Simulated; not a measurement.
# BO (quartet): one geometry, many settings at distance B1–O2 = 1.119 Å

What do other methods and options give for BO (quartet) at this geometry, and how long do they take?

Computed with an electronic-structure code, Gaussian basis. Level: the settings change from run to run.

21 further runs of the same task are left out: 15 that didn't finish, 6 set aside as unsound or not needed.

## Step 1: The system

The geometry derives from a PBE0/def2-TZVP stationary point (not a proven minimum). One bond is set to the value named and the two fragments are kept rigid.

2 atoms, charge 0, spin multiplicity 4.

Atoms are counted from 1 here; the program's logs count them from 0.

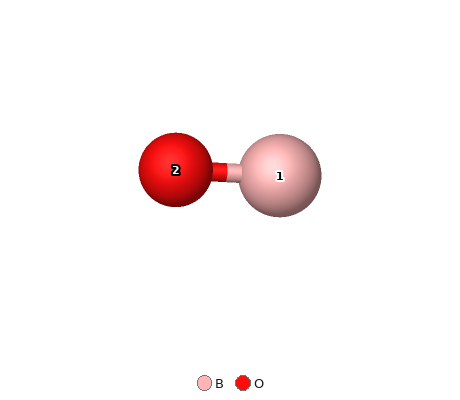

The geometry (boron pink, oxygen red); atoms are numbered from 1 in the order of the file.

## Step 2: BCCD on UHF/6-31G*

Contents of in.yaml:

```yaml
crystal:
  periodic: [false, false, false]
  atoms:
    - {symbol: B, position_ang: [0.000000, 0.000000, 0.000000]}
    - {symbol: O, position_ang: [0.000000, 0.000000, 1.119000]}
basis:
  gaussian: {orbitals: "6-31G*"}
magnetization: {spin_polarized: true, initial_magnetization: 3}
correlation: {method: bccd, electrons: outside_noble_gas}
```

On the command line:

```sh
> dft run in.yaml --threads 1 --pin off --events-out ev --progress --plain --max-ram 2393MiB
```

The program printed:

```text
Functional definition: HF
  name "HF"
  cite "Fock, Z. Phys. 61, 126 (1930) doi:10.1007/BF01340294"
  parent pbe
  exchange = exact_x
  correlation = 0
266 factors; integrals over basis functions are off by at most 7.5e-4 eV
mean field evaluation 1: about -2699.1554 eV, gradient 1.2e1 eV
mean field evaluation 2: about -2699.1624 eV, gradient 1.2e1 eV
mean field evaluation 4: about -2700.6119 eV, gradient 1.6e0 eV
mean field evaluation 8: about -2700.6524 eV, gradient 5.5e-4 eV
mean field evaluation 16: about -2701.3162 eV, gradient 2.5e-3 eV
mean field evaluation 32: about -2700.6524 eV, gradient 1.5e-1 eV
mean field evaluation 64: about -2701.3151 eV, gradient 2.0e-6 eV
mean field evaluation 96: about -2700.1172 eV, gradient 7.0e0 eV
mean field evaluation 128: about -2700.6532 eV, gradient 2.2e-1 eV
mean field evaluation 160: about -2700.5600 eV, gradient 2.5e0 eV
mean field evaluation 192: about -2698.6398 eV, gradient 9.4e0 eV
mean field evaluation 224: about -2701.3151 eV, gradient 2.2e-4 eV
mean field evaluation 256: about -2699.1351 eV, gradient 1.4e-3 eV
mean field evaluation 288: about -2700.6524 eV, gradient 4.4e-3 eV
mean field evaluation 320: about -2701.3144 eV, gradient 2.2e-1 eV
mean field evaluation 352: about -2700.6539 eV, gradient 2.1e-1 eV
mean field -2701.31511013 eV, -99.2714992800 hartree, gradient 1.4e-6 eV, S^2 3.755138; 12 other end points of the search recorded, 0 dependent functions left out
determinant -2701.31511013 eV, -99.2714992800 hartree, with singles and doubles -2706.07250361 eV, -99.4463302658 hartree
determinant -2700.65239267 eV, -99.2471448626 hartree, with singles and doubles -2705.35642446 eV, -99.4200148424 hartree
determinant -2699.13511728 eV, -99.1913860207 hartree, with singles and doubles -2703.98122585 eV, -99.3694772258 hartree
2 core orbitals not correlated: weight in the atoms' cores, before any rotation towards them, 1.000 or more for the frozen orbitals, at most 0.000 for the correlated occupied ones
reference -2701.31511013 eV, -99.2714992800 hartree; 6, 3 occupied and 22, 25 virtual orbitals, 266 factors
second order -4.24587102 eV of doubles, -0.00000000 eV of singles
cycle   1  -4.75258122 eV  change    4.8e-3 eV  update   8.2e-3
cycle   2  -4.75134602 eV  change    1.2e-3 eV  update   4.2e-3
cycle   3  -4.75649821 eV  change   -5.2e-3 eV  update   3.6e-3
cycle   4  -4.75931168 eV  change   -2.8e-3 eV  update   2.5e-3
cycle   5  -4.76464651 eV  change   -5.3e-3 eV  update   1.6e-3
cycle   6  -4.76691668 eV  change   -2.3e-3 eV  update   6.5e-4
cycle   7  -4.76742284 eV  change   -5.1e-4 eV  update   1.7e-4
cycle   8  -4.76759567 eV  change   -1.7e-4 eV  update   6.8e-5
cycle   9  -4.76758931 eV  change    6.4e-6 eV  update   1.8e-5
cycle  10  -4.76758309 eV  change    6.2e-6 eV  update   5.8e-6
Total energy: -2706.08269322 eV, -99.4467047271 hartree
```

Run time: 1 s. Hardware: 1 thread of Arm Neoverse V2, shared host.

From the report: ⟨S²⟩ of the determinant 3.755 (pure quartet: 3.75); correlation -4.7676 eV; largest double amplitude 0.16.

## Step 3: MRCISD+Q(relaxed)(7,8)/6-31G

Contents of in.yaml:

```yaml
crystal:
  periodic: [false, false, false]
  atoms:
    - {symbol: B, position_ang: [0.000000, 0.000000, 0.000000]}
    - {symbol: O, position_ang: [0.000000, 0.000000, 1.119000]}
basis:
  gaussian: {orbitals: 6-31G, point_charges: [{charge: 1.00, position_ang: [4.055, -0.266, -0.015]}]}
magnetization: {spin_polarized: false, initial_magnetization: 3}
correlation: {method: fic_mrcisd_q_relaxed, electrons: valence, active_space: {window: {electrons: 7, orbitals: 8}}}
```

The command is unchanged.

The program printed:

```text
Functional definition: HF
  name "HF"
  cite "Fock, Z. Phys. 61, 126 (1930) doi:10.1007/BF01340294"
  parent pbe
  exchange = exact_x
  correlation = 0
201 factors; integrals over basis functions are off by at most 1.4e-4 eV
mean field evaluation 1: about -2698.1441 eV, gradient 1.2e1 eV
mean field evaluation 2: about -2698.1519 eV, gradient 1.2e1 eV
mean field evaluation 4: about -2699.3751 eV, gradient 6.2e-1 eV
mean field evaluation 8: about -2699.3785 eV, gradient 7.1e-2 eV
mean field evaluation 16: about -2699.9388 eV, gradient 2.0e-1 eV
mean field evaluation 32: about -2699.9483 eV, gradient 2.2e-1 eV
mean field evaluation 64: about -2699.8590 eV, gradient 1.9e-1 eV
mean field evaluation 96: about -2699.9531 eV, gradient 1.9e-1 eV
mean field evaluation 128: about -2699.3667 eV, gradient 1.9e-1 eV
mean field -2699.96662012 eV, -99.2219431864 hartree, gradient 3.2e-6 eV, S^2 3.750000; 12 other end points of the search recorded, 0 dependent functions left out
reference -2699.96662012 eV, -99.2219431864 hartree; 8, 5 occupied and 10, 13 virtual orbitals, 201 factors
state -2701.62745541 eV, -99.2829777574 hartree
contracted CI cycle   1: correlation 0.00000000 eV, 0.0000000000 hartree, residual 1.20e1 eV
contracted CI cycle   2: correlation -1.61435721 eV, -0.0593265333 hartree, residual 2.31e0 eV
contracted CI cycle   3: correlation -1.68495833 eV, -0.0619210767 hartree, residual 9.69e-1 eV
contracted CI cycle   4: correlation -1.69678634 eV, -0.0623557479 hartree, residual 3.81e-1 eV
contracted CI cycle   5: correlation -1.69961544 eV, -0.0624597155 hartree, residual 2.74e-1 eV
contracted CI cycle   6: correlation -1.70094543 eV, -0.0625085916 hartree, residual 1.50e-1 eV
contracted CI cycle   7: correlation -1.70141072 eV, -0.0625256908 hartree, residual 9.89e-2 eV
contracted CI cycle   8: correlation -1.70154496 eV, -0.0625306239 hartree, residual 4.12e-2 eV
contracted CI cycle   9: correlation -1.70157343 eV, -0.0625316701 hartree, residual 2.00e-2 eV
contracted CI cycle  10: correlation -1.70157929 eV, -0.0625318857 hartree, residual 8.08e-3 eV
contracted CI cycle  11: correlation -1.70158047 eV, -0.0625319288 hartree, residual 4.08e-3 eV
contracted CI cycle  12: correlation -1.70158074 eV, -0.0625319389 hartree, residual 2.05e-3 eV
contracted CI cycle  13: correlation -1.70158082 eV, -0.0625319417 hartree, residual 1.14e-3 eV
state -2701.62745541 eV, -99.2829777574 hartree; corrected -2703.37050632 eV, -99.3470336969 hartree
Total energy: -2703.37050632 eV, -99.3470336969 hartree
```

Run time: 7.5 s. Hardware: 1 thread of Arm Neoverse V2, shared host; peak memory 0.25 GiB.

From the report: 1,568 determinants; active occupations 1.99, 1.63, 1.33, 1.00, 0.67, 0.36, 0.01, 0.01.

## Step 4: BCCD(T) on UHF/aug-cc-pVDZ

Contents of in.yaml:

```yaml
crystal:
  periodic: [false, false, false]
  atoms:
    - {symbol: B, position_ang: [0.000000, 0.000000, 0.000000]}
    - {symbol: O, position_ang: [0.000000, 0.000000, 1.119000]}
basis:
  gaussian: {orbitals: aug-cc-pVDZ, fitting: {mean_field: def2-universal-jkfit}}
magnetization: {spin_polarized: true, initial_magnetization: 3}
correlation: {method: bccd_t, electrons: all}
accuracy: high
scf: {lower_state_search: light}
output: {forces: true}
```

Same command.

The program printed:

```text
Functional definition: HF
  name "HF"
  cite "Fock, Z. Phys. 61, 126 (1930) doi:10.1007/BF01340294"
  parent pbe
  exchange = exact_x
  correlation = 0
152 factors; integrals over basis functions are off by at most 2.2e-1 eV
mean field evaluation 1: about -2699.3579 eV, gradient 1.2e1 eV
mean field evaluation 2: about -2700.7704 eV, gradient 4.6e0 eV
mean field evaluation 4: about -2701.1496 eV, gradient 9.3e-1 eV
mean field evaluation 8: about -2701.1630 eV, gradient 2.1e-8 eV
mean field evaluation 16: about -2699.8085 eV, gradient 1.3e1 eV
mean field evaluation 32: about -2701.7754 eV, gradient 9.1e-9 eV
mean field evaluation 64: about -2701.7754 eV, gradient 8.0e-9 eV
mean field evaluation 96: about -2701.1013 eV, gradient 2.5e0 eV
mean field evaluation 128: about -2701.1628 eV, gradient 1.0e-1 eV
mean field evaluation 160: about -2697.5600 eV, gradient 2.0e0 eV
mean field evaluation 192: about -2698.5720 eV, gradient 8.3e-1 eV
mean field evaluation 224: about -2697.0407 eV, gradient 9.9e0 eV
mean field evaluation 256: about -2701.7574 eV, gradient 1.0e0 eV
mean field evaluation 288: about -2699.5596 eV, gradient 2.8e-3 eV
mean field evaluation 320: about -2698.6181 eV, gradient 1.0e-1 eV
mean field evaluation 352: about -2698.4116 eV, gradient 5.7e0 eV
mean field evaluation 384: about -2697.5610 eV, gradient 5.7e-1 eV
mean field evaluation 416: about -2697.6332 eV, gradient 1.7e0 eV
mean field evaluation 448: about -2699.5284 eV, gradient 1.2e0 eV
mean field evaluation 480: about -2698.5767 eV, gradient 4.4e-1 eV
mean field evaluation 512: about -2698.6193 eV, gradient 2.9e-1 eV
mean field -2701.77541513 eV, -99.2884151768 hartree, gradient 1.2e-8 eV, S^2 3.755641; 13 other end points of the search recorded, 0 dependent functions left out
determinant -2701.77541513 eV, -99.2884151768 hartree, with singles and doubles -2707.00505798 eV, -99.4806010067 hartree
determinant -2701.16297401 eV, -99.2659083808 hartree, with singles and doubles -2706.36078917 eV, -99.4569245647 hartree
determinant -2699.55964431 eV, -99.2069871013 hartree, with singles and doubles -2704.95000080 eV, -99.4050790485 hartree
determinant -2698.62037392 eV, -99.1724695509 hartree, with singles and doubles -2703.91152275 eV, -99.3669156839 hartree
reference -2701.77541513 eV, -99.2884151768 hartree; 8, 5 occupied and 38, 41 virtual orbitals, 152 factors
second order -4.74124809 eV of doubles, -0.00000000 eV of singles
cycle   1  -5.23600670 eV  change   -2.9e-1 eV  update   2.1e-2
cycle   2  -5.25238496 eV  change   -1.6e-2 eV  update   7.0e-3
cycle   3  -5.25588476 eV  change   -3.5e-3 eV  update   3.8e-3
cycle   4  -5.25771061 eV  change   -1.8e-3 eV  update   2.3e-3
cycle   5  -5.25980139 eV  change   -2.1e-3 eV  update   1.8e-3
cycle   6  -5.26236668 eV  change   -2.6e-3 eV  update   1.3e-3
cycle   7  -5.26401962 eV  change   -1.7e-3 eV  update   7.4e-4
cycle   8  -5.26464528 eV  change   -6.3e-4 eV  update   3.1e-4
cycle   9  -5.26471282 eV  change   -6.8e-5 eV  update   1.1e-4
cycle  10  -5.26473057 eV  change   -1.8e-5 eV  update   4.6e-5
cycle  11  -5.26472863 eV  change    1.9e-6 eV  update   2.1e-5
cycle  12  -5.26472540 eV  change    3.2e-6 eV  update   1.0e-5
cycle  13  -5.26472521 eV  change    2.0e-7 eV  update   4.7e-6
cycle  14  -5.26472475 eV  change    4.6e-7 eV  update   2.2e-6
cycle  15  -5.26472488 eV  change   -1.4e-7 eV  update   9.4e-7
cycle  16  -5.26472492 eV  change   -3.1e-8 eV  update   4.3e-7
cycle  17  -5.26472498 eV  change   -6.5e-8 eV  update   2.1e-7
cycle  18  -5.26472494 eV  change    3.8e-8 eV  update   1.7e-7
cycle  19  -5.26472489 eV  change    5.8e-8 eV  update   1.6e-7
cycle  20  -5.26472478 eV  change    1.0e-7 eV  update   1.5e-7
cycle  21  -5.26472462 eV  change    1.6e-7 eV  update   1.3e-7
cycle  22  -5.26472435 eV  change    2.8e-7 eV  update   9.5e-8
cycle  23  -5.26472426 eV  change    8.3e-8 eV  update   3.7e-8
cycle  24  -5.26472424 eV  change    1.9e-8 eV  update   1.4e-8
cycle  25  -5.26472425 eV  change   -3.2e-9 eV  update   6.3e-9
cycle  26  -5.26472425 eV  change    1.7e-9 eV  update   2.7e-9
cycle  27  -5.26472425 eV  change   1.8e-10 eV  update   1.3e-9
perturbative correction -0.16300386 eV, -0.0059902814 hartree
the calculation of the forces begins
Total energy: -2707.20314323 eV, -99.4878805056 hartree
Atom 0 at     0.000000     0.000000     0.000000 Å, force     0.000000    -0.000000   -25.930433 eV/Å
Atom 1 at     0.000000     0.000000     1.119000 Å, force    -0.000000     0.000000    25.930433 eV/Å
Dipole moment:     0.000000     0.000000     0.136666 e Å
```

Wall time 10 s (1 thread of Arm Neoverse V2, shared host).

From the report: ⟨S²⟩ of the determinant 3.756 (pure quartet: 3.75); correlation -5.4277 eV; largest double amplitude 0.11.

## Step 5: CASCI(3,6)/6-31G*

Contents of in.yaml:

```yaml
crystal:
  periodic: [false, false, false]
  atoms:
    - {symbol: B, position_ang: [0.000000, 0.000000, 0.000000]}
    - {symbol: O, position_ang: [0.000000, 0.000000, 1.119000]}
basis:
  gaussian: {orbitals: "6-31G*"}
magnetization: {spin_polarized: false, initial_magnetization: 3}
correlation: {active_space: {window: {electrons: 3, orbitals: 6}, fixed_orbitals: true}}
output: {forces: true}
```

The command is unchanged.

The program printed:

```text
Functional definition: HF
  name "HF"
  cite "Fock, Z. Phys. 61, 126 (1930) doi:10.1007/BF01340294"
  parent pbe
  exchange = exact_x
  correlation = 0
266 factors; integrals over basis functions are off by at most 7.5e-4 eV
mean field evaluation 1: about -2699.3280 eV, gradient 1.3e1 eV
mean field evaluation 2: about -2699.3344 eV, gradient 1.3e1 eV
mean field evaluation 4: about -2700.5362 eV, gradient 7.2e-1 eV
mean field evaluation 8: about -2700.5402 eV, gradient 5.5e-4 eV
mean field evaluation 16: about -2701.1985 eV, gradient 4.8e-2 eV
mean field evaluation 32: about -2701.1985 eV, gradient 6.7e-2 eV
mean field evaluation 64: about -2700.5402 eV, gradient 1.2e-3 eV
mean field evaluation 96: about -2700.5396 eV, gradient 3.3e-2 eV
mean field -2701.19848728 eV, -99.2672134694 hartree, gradient 1.8e-6 eV, S^2 3.750000; 9 other end points of the search recorded, 0 dependent functions left out
reference -2701.19848728 eV, -99.2672134694 hartree; 8, 5 occupied and 22, 25 virtual orbitals, 266 factors
state -2701.19857334 eV, -99.2672166321 hartree
the calculation of the forces begins
Total energy: -2701.19857334 eV, -99.2672166321 hartree
Atom 0 at     0.000000     0.000000     0.000000 Å, force    -0.000000     0.000000   -25.992472 eV/Å
Atom 1 at     0.000000     0.000000     1.119000 Å, force     0.000000    -0.000000    25.992472 eV/Å
Dipole moment:    -0.000000     0.000000     0.015044 e Å
```

It took 0.3 s on 1 thread of Arm Neoverse V2, shared host.

From the report: 6 determinants; active occupations 1.00, 1.00, 1.00, 0.00, 0.00, 0.00.

## Step 6: MP2 on UHF/def2-SVPD

Contents of in.yaml:

```yaml
crystal:
  periodic: [false, false, false]
  atoms:
    - {symbol: B, position_ang: [0.000000, 0.000000, 0.000000]}
    - {symbol: O, position_ang: [0.000000, 0.000000, 1.119000]}
basis:
  gaussian: {orbitals: def2-SVPD}
magnetization: {spin_polarized: true, initial_magnetization: 3}
correlation: {method: mp2, electrons: outside_noble_gas}
```

The command is unchanged.

The program printed:

```text
Functional definition: HF
  name "HF"
  cite "Fock, Z. Phys. 61, 126 (1930) doi:10.1007/BF01340294"
  parent pbe
  exchange = exact_x
  correlation = 0
420 factors; integrals over basis functions are off by at most 7.9e-4 eV
mean field evaluation 1: about -2697.2472 eV, gradient 1.2e1 eV
mean field evaluation 2: about -2697.2525 eV, gradient 1.2e1 eV
mean field evaluation 4: about -2698.7326 eV, gradient 1.9e0 eV
mean field evaluation 8: about -2698.7871 eV, gradient 9.5e-2 eV
mean field evaluation 16: about -2699.4016 eV, gradient 6.3e-1 eV
mean field evaluation 32: about -2697.4498 eV, gradient 1.5e1 eV
mean field evaluation 64: about -2697.3205 eV, gradient 2.7e-6 eV
mean field evaluation 96: about -2698.9426 eV, gradient 1.0e1 eV
mean field evaluation 128: about -2699.4024 eV, gradient 7.5e-6 eV
mean field -2699.40237614 eV, -99.2012076026 hartree, gradient 7.2e-6 eV, S^2 3.755422; 11 other end points of the search recorded, 0 dependent functions left out
2 core orbitals not correlated: weight in the atoms' cores, before any rotation towards them, 1.000 or more for the frozen orbitals, at most 0.000 for the correlated occupied ones
reference -2699.40237614 eV, -99.2012076026 hartree; 6, 3 occupied and 35, 38 virtual orbitals, 420 factors
second order -4.56362289 eV of doubles, -0.00000000 eV of singles
Total energy: -2703.96599903 eV, -99.3689176504 hartree
```

Run time: 0.63 s. Hardware: 1 thread of Arm Neoverse V2, shared host.

From the report: ⟨S²⟩ of the determinant 3.755 (pure quartet: 3.75).

## Step 7: NEVPT4(SD)(5,6)/6-31G

Contents of in.yaml:

```yaml
crystal:
  periodic: [false, false, false]
  atoms:
    - {symbol: B, position_ang: [0.000000, 0.000000, 0.000000]}
    - {symbol: O, position_ang: [0.000000, 0.000000, 1.119000]}
basis:
  gaussian: {orbitals: 6-31G}
magnetization: {spin_polarized: false, initial_magnetization: 3}
correlation: {method: fic_nevpt4_sd, electrons: outside_noble_gas, active_space: {window: {electrons: 5, orbitals: 6}, states: [{multiplicity: 4, weights: [0.5, 1]}, {multiplicity: 6, weights: [1]}], root: 0}}
```

Same command.

The program printed:

```text
Functional definition: HF
  name "HF"
  cite "Fock, Z. Phys. 61, 126 (1930) doi:10.1007/BF01340294"
  parent pbe
  exchange = exact_x
  correlation = 0
342 factors; integrals over basis functions are off by at most 1.2e-7 eV
mean field evaluation 1: about -2698.0226 eV, gradient 1.2e1 eV
mean field evaluation 2: about -2698.0304 eV, gradient 1.2e1 eV
mean field evaluation 4: about -2699.2537 eV, gradient 6.1e-1 eV
mean field evaluation 8: about -2699.2565 eV, gradient 1.2e-3 eV
mean field evaluation 16: about -2699.9107 eV, gradient 4.5e-1 eV
mean field evaluation 32: about -2699.2565 eV, gradient 4.9e-5 eV
mean field evaluation 64: about -2699.9150 eV, gradient 6.1e-7 eV
mean field evaluation 96: about -2699.2565 eV, gradient 2.4e-6 eV
mean field evaluation 128: about -2699.2565 eV, gradient 1.6e-6 eV
mean field -2699.91500079 eV, -99.2200462108 hartree, gradient 2.7e-6 eV, S^2 3.750000; 9 other end points of the search recorded, 0 dependent functions left out
reference -2699.91500079 eV, -99.2200462108 hartree; 8, 5 occupied and 10, 13 virtual orbitals, 342 factors
state -2700.65403463 eV, -99.2472052035 hartree
state -2699.77836354 eV, -99.2150248848 hartree
state -2700.65403463 eV, -99.2472052035 hartree; corrected -2703.28181595 eV, -99.3437743861 hartree
state -2699.77836354 eV, -99.2150248848 hartree; corrected -2702.28573844 eV, -99.3071692124 hartree
state -2691.58880325 eV, -98.9140640950 hartree
state -2691.58880325 eV, -98.9140640950 hartree; corrected -2693.66197082 eV, -98.9902515979 hartree
Total energy: -2703.28181595 eV, -99.3437743861 hartree
```

Run time: 1.4 s. Hardware: 1 thread of Arm Neoverse V2, shared host.

From the report: 55 determinants; active occupations (of the averaged states) 1.42, 1.16, 1.00, 0.80, 0.61, 0.01.

[end of part 1 of 2]
